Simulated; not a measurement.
System: NbFeF6, space group R-3 (No. 148), 8 atoms in the cell, a database entry, rescaled.

```cif
data_structure
_symmetry_space_group_name_H-M 'P 1'
_symmetry_Int_Tables_number 1
_cell_length_a 5.5786
_cell_length_b 5.5786
_cell_length_c 5.5786
_cell_angle_alpha 57.017
_cell_angle_beta 57.017
_cell_angle_gamma 57.017
_cell_volume 114.32
loop_
_atom_site_label
_atom_site_type_symbol
_atom_site_fract_x
_atom_site_fract_y
_atom_site_fract_z
_atom_site_occupancy
F1 F 0.35570 0.17130 0.73790 1
F2 F 0.73790 0.35570 0.17130 1
F3 F 0.17130 0.73790 0.35570 1
F4 F 0.64430 0.82870 0.26210 1
F5 F 0.26210 0.64430 0.82870 1
F6 F 0.82870 0.26210 0.64430 1
Fe1 Fe 0.00000 0.00000 0.00000 1
Nb1 Nb 0.50000 0.50000 0.50000 1
```

Method: DFT with r2SCAN, PAW plane waves, spin-polarised, 4×4×4 k mesh.

What does the calculation give for the electronic structure?

It is a half-metal: only one spin has states at the Fermi level. The density of states at the Fermi level isn't well fixed here: it changes fast, and within 0.3 eV it runs from 1.8 to 4.4 per eV and cell. By projected weight, the states within 0.3 eV of the Fermi level are Nb 4d (50 %), Fe 3d (35 %) and F 2p (15 %). At the Fermi level spin up gives about 0 and spin down about 3 states per eV, a polarisation (up − down)/(up + down) of about −1.0. The two spin channels differ: the cell has a net moment of 3.0 μB, with spin up in the majority.

Some starting moments didn't survive the run. The cell is at 11 GPa in this functional.

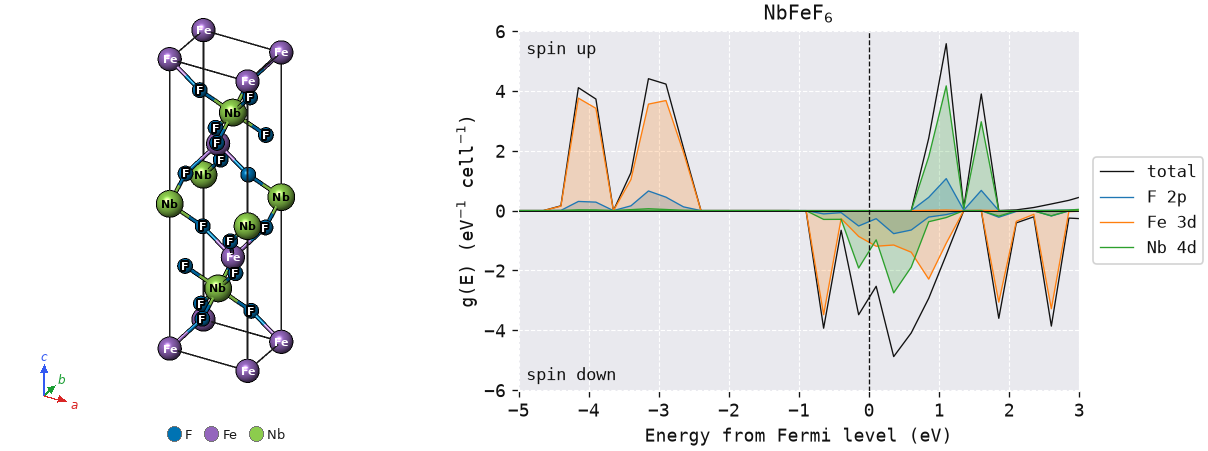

Density of states, beside the structure. Energies are counted from the Fermi level. The partial curves are projected on Löwdin-orthogonalised atomic shells. Spin-down states are drawn negative.

Cost: the run behind this (8 atoms in its input) took 11 min (wall time) on one thread (processor not recorded). The program was a development build.
